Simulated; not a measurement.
# Run report: MnPt, single-point calculation

MnPt (P4/mmm, 4 atoms in the cell), computed with DFT, PBE, plane waves, PAW, spin-polarised.

The structure derives from an entry of the Crystallography Open Database. Figures and captions count atoms from 1; the log counts them from 0 in places.

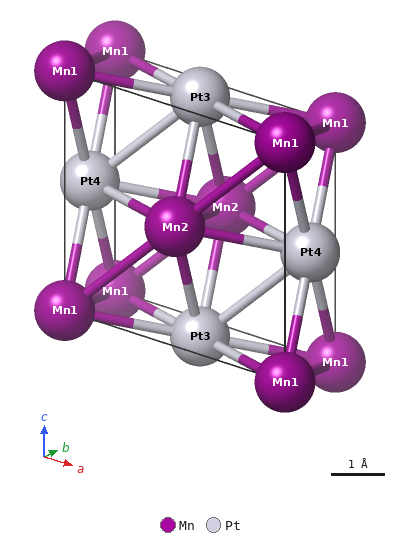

**Figure 1.** The structure (ball-and-stick view of the cell of the calculation, seen slightly off an axis; atoms are numbered from 1 in the order of the input).

Input file
```yaml
crystal:
  lattice:
    - [0.0, 2.83, 3.66]
    - [2.83, 0.0, 0.0]
    - [0.0, 2.83, -3.66]
  atoms:
    - { symbol: Mn, position: [0.0, 0.0, 0.0], spin: 4.0 }
    - { symbol: Mn, position: [0.5, 0.0, 0.5], spin: -4.0 }
    - { symbol: Pt, position: [0.5, 0.5, 0.0] }
    - { symbol: Pt, position: [0.0, 0.5, 0.5] }
magnetization:
  spin_polarized: true
kpoints:
  mp_grid: { grid: [7, 11, 7] }
scf:
  occupations: { method: fermi_dirac, width: 0.05 }
  lower_state_search: "off"
hamiltonian:
  xc: pbe
  pseudopotentials: { kind: paw }
output:
  forces: true
  stress: true
  eigenvalues: true
  populations: true
  write_density: true
  write_potential: true
  elf: true
  volumetric_format: npy
basis:
  ecutrho_ratio: 9
```

Run on 2 threads of Arm Neoverse V1, 24 GiB of memory available, shared host.

Launch command:
```bash
dft run input.yaml --threads 2 --pin off --max-ram 6144MiB --backend cpu --events-out ev --progress --plain --runs-dir out
```

The program's output
```
Engine: dft, aarch64-unknown-linux-gnu
Pseudopotentials: kind: paw
Pseudopotential: Mn, paw, valence charge 15, recommended cutoff 420 eV (normal), Mn.paw
Pseudopotential: Pt, paw, valence charge 18, recommended cutoff 420 eV (normal), Pt.paw
Functional definition: PBE
  parameter kappa = 0.804
  parameter beta = 0.06672455060314922
  exchange = pbe_x(kappa = kappa, mu = beta*pi^2/3)
  correlation = pbe_c(beta = beta)
Crystal: 4 atoms, lattice volume = 58.625 Å³
Basis set: ecut = 420 eV, 1117 PW (Γ), exchange–correlation on 96×60×96 points (8 copies of the dense FFT grid, shifted against one another)
Bands: 45, of which v1, the nominal top of the filled ones, is band 33 counted from 1 (32 counted from 0)
Symmetry: 8 space group operations
Space group: Cmmm (ITA 65), of the structure as read, at distance tolerance 3.9e-5 Å
Magnetic group: BNS 65.489 (UNI 587), of the structure as read, at distance tolerance 3.9e-5 Å
k-points: 96 of 539
Non-local potential: Mn, projectors of the file, l = 0: 3, l = 1: 2, l = 2: 3, l = 3: 1
Non-local potential: Pt, projectors of the file, l = 0: 3, l = 1: 2, l = 2: 2, l = 3: 1
PAW form: soft (Blöchl's): semilocal exchange-correlation on the pseudo side does not see the compensation charge
PAW one-centre angular grid: Mn, 590 points (default); XC on 64 Gauss nodes
PAW one-centre angular grid: Pt, 590 points (default); XC on 64 Gauss nodes
Initial density: superposition of atomic densities (chi_scale 0.1, normalization cell)
Starting moments: Σ|m| = 8 μB on 2 of 4 sites
Starting magnetic order: antiferromagnet; a translation exchanges its spin sublattices: spin-degenerate at every k-point
Initial wavefunctions: pseudopotential atomic-orbital guess
Functional: x = pbe(κ = 0.804, μ = 0.2195149727645171), c = pbe(β = 0.06672455060314922)
SCF iter   1: F=—  HF=-32848.092937 eV  |F-HF|=—  |Δ(HF+E_count)|=         —  Δρ=1.02e-1 (↑1.02e-1 ↓1.02e-1)  dr2=3.20e1  dr2_m=9.74e-1  M=0.000 μB ∫|m|=6.307 μB  β_m=0.30  ethr=3.10e-3  ⟨swp⟩=4.9  Hψ=14000  notcnv=0  defer=63
preconditioner: auto → Kerker (q_TF=auto, 2.783 Å⁻¹)  [metal: Δε(μ)=0.002 eV  Ē_g=8.190 eV  σ=0.050 eV  W_gap=0.01  n_scr=18 (ndim 8)  ℏωp=28.3 eV  f_vac=0.000  D(μ)=6.22/eV (n_scr^D=76)]
spin=Collinear: Kerker preconditioning applied to the charge; magnetization (m = ρ↑ − ρ↓) channel mixes plain (no charge-response kernel on spin).
SCF iter   2: F=—  HF=-32845.427391 eV  |F-HF|=—  |Δ(HF+E_count)|=    2.67e0  Δρ=3.56e-2 (↑3.56e-2 ↓3.56e-2)  dr2=1.84e0  dr2_m=8.39e-2  M=0.000 μB ∫|m|=7.600 μB  β_m=0.30  ethr=3.10e-3  ⟨swp⟩=3.1  Hψ=8082  notcnv=0  defer=279
Mixer restart at iter 2: flushing history
spin-set hold released at iteration 2 (the charge has settled, or the pull on large starting moments outlasts its swing): the magnetisation degrees of freedom join the quasi-Newton model from the next iteration; the mixer history was flushed
SCF iter   3: F=—  HF=-32845.087148 eV  |F-HF|=—  |Δ(HF+E_count)|=   3.40e-1  Δρ=1.54e-2 (↑1.54e-2 ↓1.54e-2)  dr2=4.60e-1  dr2_m=1.16e-2  M=0.000 μB ∫|m|=7.655 μB  β_m=0.36  ethr=2.79e-3  ⟨swp⟩=2.2  Hψ=6333  notcnv=0  defer=315
SCF iter   4: F=—  HF=-32845.022754 eV  |F-HF|=—  |Δ(HF+E_count)|=   6.44e-2  Δρ=8.60e-3 (↑8.60e-3 ↓8.60e-3)  dr2=8.71e-2  dr2_m=8.58e-3  M=0.000 μB ∫|m|=7.757 μB  β_m=0.46  ethr=6.98e-4  ⟨swp⟩=2.4  Hψ=6128  notcnv=0  defer=340
SCF iter   5: F=—  HF=-32845.029142 eV  |F-HF|=—  |Δ(HF+E_count)|=   6.39e-3  Δρ=4.84e-3 (↑4.84e-3 ↓4.84e-3)  dr2=1.03e-2  dr2_m=7.22e-3  M=0.000 μB ∫|m|=7.816 μB  β_m=0.73  ethr=1.32e-4  ⟨swp⟩=2.0  Hψ=6248  notcnv=0  defer=340
SCF iter   6: F=—  HF=-32845.034767 eV  |F-HF|=—  |Δ(HF+E_count)|=   5.62e-3  Δρ=1.21e-3 (↑1.21e-3 ↓1.21e-3)  dr2=1.27e-3  dr2_m=3.55e-4  M=0.000 μB ∫|m|=7.849 μB  β_m=0.87  ethr=1.55e-5  ⟨swp⟩=2.0  Hψ=7791  notcnv=0  defer=340
SCF iter   7: F=—  HF=-32845.034931 eV  |F-HF|=—  |Δ(HF+E_count)|=   1.65e-4  Δρ=2.04e-4 (↑2.04e-4 ↓2.04e-4)  dr2=4.83e-5  dr2_m=8.51e-6  M=0.000 μB ∫|m|=7.862 μB  β_m=0.87  ethr=1.93e-6  ⟨swp⟩=2.4  Hψ=6028  notcnv=0  defer=339
SCF iter   8: F=—  HF=-32845.034930 eV  |F-HF|=—  |Δ(HF+E_count)|=   1.22e-6  Δρ=9.71e-5 (↑9.71e-5 ↓9.71e-5)  dr2=2.93e-5  dr2_m=2.86e-7  M=0.000 μB ∫|m|=7.863 μB  β_m=0.93  ethr=7.32e-8  ⟨swp⟩=2.0  Hψ=7065  notcnv=0  defer=339
SCF iter   9: F=—  HF=-32845.034927 eV  |F-HF|=—  |Δ(HF+E_count)|=   2.83e-6  Δρ=1.48e-5 (↑1.48e-5 ↓1.48e-5)  dr2=4.93e-7  dr2_m=6.31e-8  M=0.000 μB ∫|m|=7.863 μB  β_m=0.89  ethr=4.44e-8  ⟨swp⟩=1.2  Hψ=4015  notcnv=0  defer=339
SCF iter  10: F=-32845.034927 eV  HF=-32845.034927 eV  |F-HF|=4.51e-8  |Δ(HF+E_count)|=   1.01e-8  Δρ=7.41e-6 (↑7.41e-6 ↓7.41e-6)  dr2=7.84e-8  dr2_m=1.11e-8  M=0.000 μB ∫|m|=7.862 μB  ethr=1.52e-10  ⟨swp⟩=12.6  Hψ=28667  notcnv=0
SCF 1 converged in 10 iterations: F = -32845.034927 eV  dr2 = 7.84e-8
  greatest PAW one-centre occupation: 1.002 electrons in one spin orbital (limit 2), on the Mn atom at site 1 (counted from 0), in its partial waves of l = 1
```

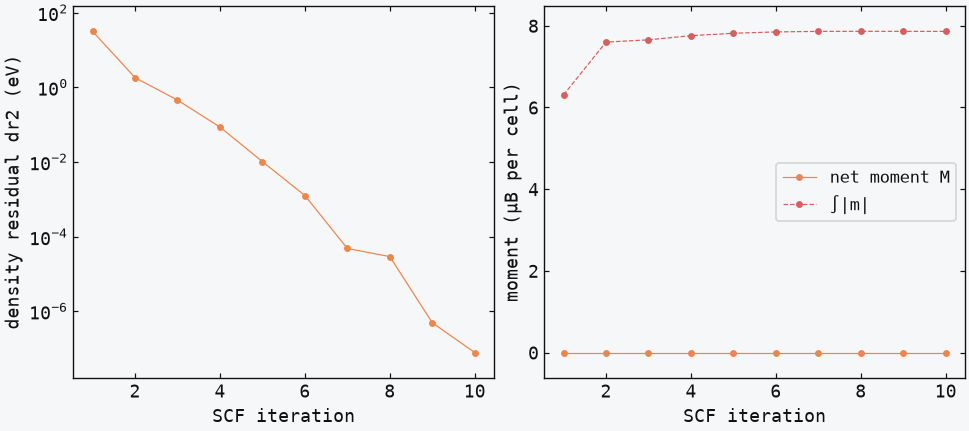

**Figure 2.** Convergence of the self-consistent field: density residual dr2 and magnetic moment against the SCF iteration. The residual falls at every step. The net moment stays at 0.0 μB per cell.

```
SCF converged after 10 iterations
Magnetization: 0.0000 μB (33.0000 up, 33.0000 down)
Absolute magnetization: 7.8620 μB (∫|ρ↑−ρ↓|, with the PAW one-centre terms)
Spin contamination: 4.1202 ħ² per cell (⟨S²⟩ above its minimum at these occupations)
Per-site moments (μB) at R_I (Å): [(3.6964635792922262, 1.1185787683205417), (-3.6964635792922262, 1.1185787683205417), (3.071892142268243e-16, 1.1185787683205417), (-3.071892142268243e-16, 1.1185787683205417)]
Free energy (F): -32845.034927 eV
Harris-Foulkes:  -32845.034927 eV  (|F-HF|=4.51e-8)
Internal energy: -32845.013048 eV  (E = F + TS)
E sigma→0 (E₀):  -32845.023987 eV
Entropy (-TS):   -0.021879 eV (-5.470 meV/atom)
Fermi energy:    19.610233 eV
--- Per-component energies (eV) ---
  E_band       = -743.394663
  E_kinetic    = 1878.176670
  E_local      = -6680.771214  (includes V_loc(G=0)·N_el)
  E_nonlocal   = 891.558878
  E_hartree    = 2622.755650
  E_xc         = -750.080952
  E_vxc        = -895.489284  (∫ρ·V_xc dr)
  E_paw        = -21513.560629  (= ΣΔE_a)
  E_vpaw       = -1182.372602  (= ΣTr[D̂ρ^β])
  E_aug_tail   = 0.000030  (compensation charges beyond the density's cutoff)
  E_ewald      = -9293.091481
  E_smearing   = -0.021879  (= −TS)
  E_closure    = 0.000000  (closes the sum)
  Σ components = -32845.034927   (vs F -32845.034927, Δ=0.00e0)
--- Forces (eV/Å), atoms counted from 1 ---
  atom   1  Mn     0.00000000    -0.00000000     0.00000000
  atom   2  Mn     0.00000000    -0.00000000     0.00000000
  atom   3  Pt     0.00000000    -0.00000000    -0.00000000
  atom   4  Pt     0.00000000     0.00000000     0.00000000
  max |Σ_I F_I| component: 2.84e-29 eV/Å
--- Stress (GPa, compression-positive) ---
        8.000630       0.000000       0.000000
        0.000000      -2.451055       0.000000
        0.000000       0.000000       2.188422
  P = ⅓ Tr σ = 2.5793 GPa (25.793 kbar)
--- Band table (eV; the first three rows and the last of 192) ---
  k-point 0 ↑: bands = ["-78.9755", "-78.9671", "-61.6745", "-57.6553", "-33.3262", "-33.1991", "-33.1958", "-33.1077", "-33.0879", "-33.0693", "-30.4663", "-30.3718", "-30.3311", "-26.5284", "-26.4661", "-26.3531", "10.2849", "13.3690", "13.4598", "13.6873", "13.8836", "15.9480", "16.2698", "16.2841", "16.7787", "17.0004", "17.0590", "17.7984", "18.0154", "18.9014", "19.0610", "19.1052", "19.1644", "19.2555", "20.3245", "20.9424", "21.3717", "21.8461", "21.9097", "22.5502", "24.6470", "26.7810", "30.1146", "30.1405", "30.3796"]
  k-point 1 ↑: bands = ["-78.9751", "-78.9676", "-61.6746", "-57.6554", "-33.3162", "-33.1999", "-33.1943", "-33.1167", "-33.0870", "-33.0702", "-30.4670", "-30.3730", "-30.3313", "-26.5290", "-26.4668", "-26.3533", "10.4733", "13.3925", "13.5185", "13.7950", "13.9765", "16.0280", "16.2362", "16.3373", "16.8246", "16.8342", "17.0257", "17.6637", "17.9747", "18.2064", "18.4056", "18.9530", "19.2118", "19.5852", "20.2462", "20.9183", "21.4802", "21.7190", "21.8800", "22.7685", "25.1357", "27.2616", "29.5106", "30.5075", "30.9104"]
  k-point 2 ↑: bands = ["-78.9740", "-78.9687", "-61.6746", "-57.6554", "-33.2887", "-33.2039", "-33.1900", "-33.1406", "-33.0842", "-33.0726", "-30.4685", "-30.3754", "-30.3317", "-26.5304", "-26.4684", "-26.3535", "11.0123", "13.1984", "13.8045", "14.1006", "14.2757", "16.0561", "16.1833", "16.3095", "16.5929", "16.7843", "16.9687", "16.9724", "17.4844", "17.8704", "17.9893", "18.4703", "19.1942", "19.4622", "20.0583", "20.8688", "21.3847", "21.8706", "21.9232", "23.1318", "25.7480", "28.3751", "28.9383", "31.5588", "32.0102"]
  k-point 95 ↓: bands = ["-78.9673", "-78.9592", "-61.6655", "-57.6452", "-33.3045", "-33.2884", "-33.2666", "-33.1843", "-33.1669", "-33.0889", "-30.4614", "-30.4228", "-30.3689", "-26.5196", "-26.4624", "-26.4582", "13.2495", "13.4226", "13.5378", "14.1526", "14.3893", "14.5053", "16.2541", "16.5877", "16.5944", "17.4124", "18.0879", "18.4895", "18.7385", "18.9345", "19.0610", "19.4907", "19.7452", "20.4063", "20.7828", "21.2290", "21.2723", "21.6304", "22.1741", "22.2709", "24.9286", "26.7819", "27.0084", "29.5908", "31.1383"]
--- Löwdin populations: 4 sites ---
  site symbol       q [e]    m [muB]
     0     Mn     14.5281     3.8516
     1     Mn     14.5281    -3.8516
     2     Pt     18.1055    -0.0000
     3     Pt     18.1055    -0.0000
  spilling = 0.011102 (of n_electrons = 66.000000)
```

File v_z.tsv
```
# z_ang	v_es[eV]	v_tot_up[eV]	v_tot_dn[eV]
# format = dft-planar-average/11
# xc	pbe
# density_cutoff_ev	3780
# datasets	Mn=:simpson_from_first_knot:soft	Pt=:simpson_from_first_knot:soft
# lattice	0.000000000	2.830000000	3.660000000
# lattice	2.830000000	0.000000000	0.000000000
# lattice	0.000000000	2.830000000	-3.660000000
# sites	4
# site	25	0.000000000	0.000000000	0.000000000
# site	25	0.000000000	2.830000000	0.000000000
# site	78	1.415000000	1.415000000	1.830000000
# site	78	1.415000000	1.415000000	-1.830000000
0.000000	-1.055856e0	-1.699323e1	-1.633558e1
0.096385	-7.331902e-1	-1.658039e1	-1.591776e1
0.192771	2.218193e-1	-1.535719e1	-1.468135e1
0.289156	1.770626e0	-1.337615e1	-1.268030e1
0.385542	3.846305e0	-1.072772e1	-1.001113e1
0.481927	6.343682e0	-7.553572e0	-6.823525e0
0.578312	9.104171e0	-4.057001e0	-3.332975e0
0.674698	1.190855e1	-5.147269e-1	1.724042e-1
0.771083	1.449146e1	2.745173e0	3.359396e0
0.867469	1.659033e1	5.405099e0	5.919665e0
0.963854	1.802821e1	7.253464e0	7.649753e0
1.060240	1.879820e1	8.277549e0	8.504377e0
1.156625	1.902907e1	8.657406e0	8.657406e0
1.253010	1.879820e1	8.504377e0	8.277549e0
1.349396	1.802821e1	7.649753e0	7.253464e0
1.445781	1.659033e1	5.919665e0	5.405099e0
1.542167	1.449146e1	3.359396e0	2.745173e0
1.638552	1.190855e1	1.724042e-1	-5.147269e-1
1.734937	9.104171e0	-3.332975e0	-4.057001e0
1.831323	6.343682e0	-6.823525e0	-7.553572e0
1.927708	3.846305e0	-1.001113e1	-1.072772e1
2.024094	1.770626e0	-1.268030e1	-1.337615e1
2.120479	2.218193e-1	-1.468135e1	-1.535719e1
2.216864	-7.331902e-1	-1.591776e1	-1.658039e1
2.313250	-1.055856e0	-1.633558e1	-1.699323e1
2.409635	-7.331902e-1	-1.591776e1	-1.658039e1
2.506021	2.218193e-1	-1.468135e1	-1.535719e1
2.602406	1.770626e0	-1.268030e1	-1.337615e1
2.698792	3.846305e0	-1.001113e1	-1.072772e1
2.795177	6.343682e0	-6.823525e0	-7.553572e0
2.891562	9.104171e0	-3.332975e0	-4.057001e0
2.987948	1.190855e1	1.724042e-1	-5.147269e-1
3.084333	1.449146e1	3.359396e0	2.745173e0
3.180719	1.659033e1	5.919665e0	5.405099e0
3.277104	1.802821e1	7.649753e0	7.253464e0
3.373489	1.879820e1	8.504377e0	8.277549e0
3.469875	1.902907e1	8.657406e0	8.657406e0
3.566260	1.879820e1	8.277549e0	8.504377e0
3.662646	1.802821e1	7.253464e0	7.649753e0
3.759031	1.659033e1	5.405099e0	5.919665e0
3.855416	1.449146e1	2.745173e0	3.359396e0
3.951802	1.190855e1	-5.147269e-1	1.724042e-1
4.048187	9.104171e0	-4.057001e0	-3.332975e0
4.144573	6.343682e0	-7.553572e0	-6.823525e0
4.240958	3.846305e0	-1.072772e1	-1.001113e1
4.337344	1.770626e0	-1.337615e1	-1.268030e1
4.433729	2.218193e-1	-1.535719e1	-1.468135e1
4.530114	-7.331902e-1	-1.658039e1	-1.591776e1
```

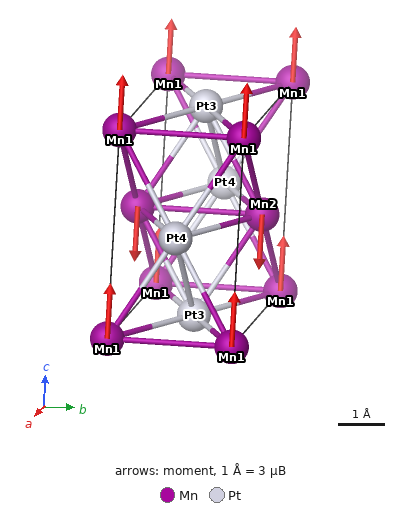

**Figure 3.** Magnetic moments of the sites as red arrows (ball-and-stick view of the cell of the calculation, seen slightly off an axis; atoms are numbered from 1 in the order of the input); small moments hardly show. The run is collinear, so the axis drawn is arbitrary. Site moments: Mn1 (3.70 μB); Mn2 (−3.70 μB). They are counted near the atoms and needn't add up to the moment of the cell.

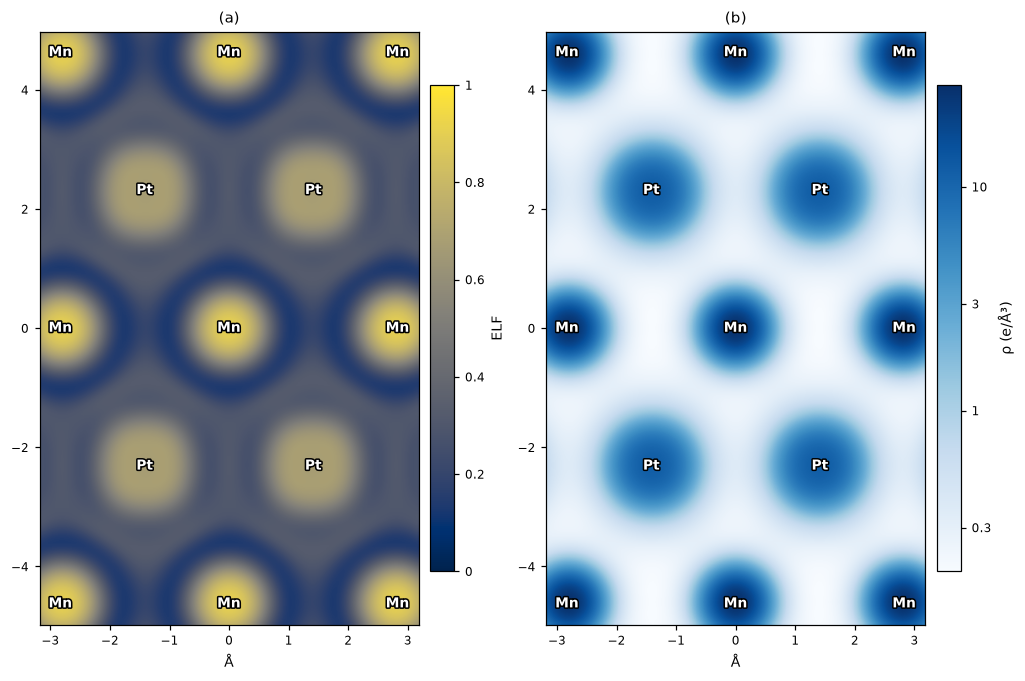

**Figure 4.** (a) ELF; (b) valence pseudo-density on the (11̄0) plane of the conventional cell of the magnetic structure. The section cuts through Mn and Pt sites. Mn–Pt (2.71 Å): ρ at the midpoint is about 0.33 e/Å³; the ELF is about 0.30 at the midpoint; no localised pair between them. Mn–Mn (2.83 Å): ρ at the midpoint is about 0.19 e/Å³; the ELF is about 0.20 at the midpoint; no shared electron pair. Pt–Pt (2.83 Å): ρ is about 0.36 e/Å³ halfway; the ELF is about 0.30 at the midpoint (no shared electron pair). Away from the nuclei the density in this plane falls to 0.19 e/Å³ at its lowest. The strong features right at Mn and Pt lie inside the PAW spheres (semicore, d or f shells) and say nothing about bonding. The fields are those of the smooth PAW valence density.

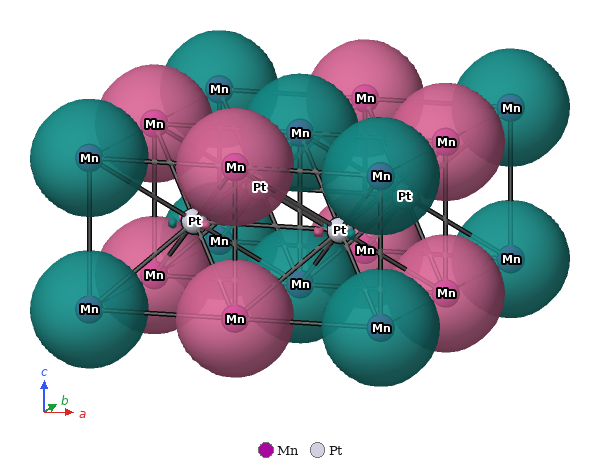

**Figure 5.** Isosurfaces of the magnetisation density (up minus down) at +0.1 (teal) and −0.1 e/Å³ (pink), seen slightly off an axis. Sticks mark near contacts. The outline is the cell set on symmetry axes of the magnetic structure. The cell of the calculation (4 atoms) carries 0.0 μB net.

Key numbers

- outcome: converged
- space group (tolerance 0.01 Å): P4/mmm (123)
- electrons treated: 66
- free energy: −32845.0349 eV
- Fermi energy: 19.610 eV
- net moment of the cell: 0.00 μB
- integrated absolute moment: 7.86 μB
- pressure: 2.58 GPa
- largest force (length of the vector): under 0.001 eV/Å
- wall time: 12 s (CPU time 24 s)
- peak memory: 0.64 GiB

Settings chosen away from the usual ones: basis.ecutrho_ratio = 9. Spin–orbit coupling is left out, which matters for Pt.
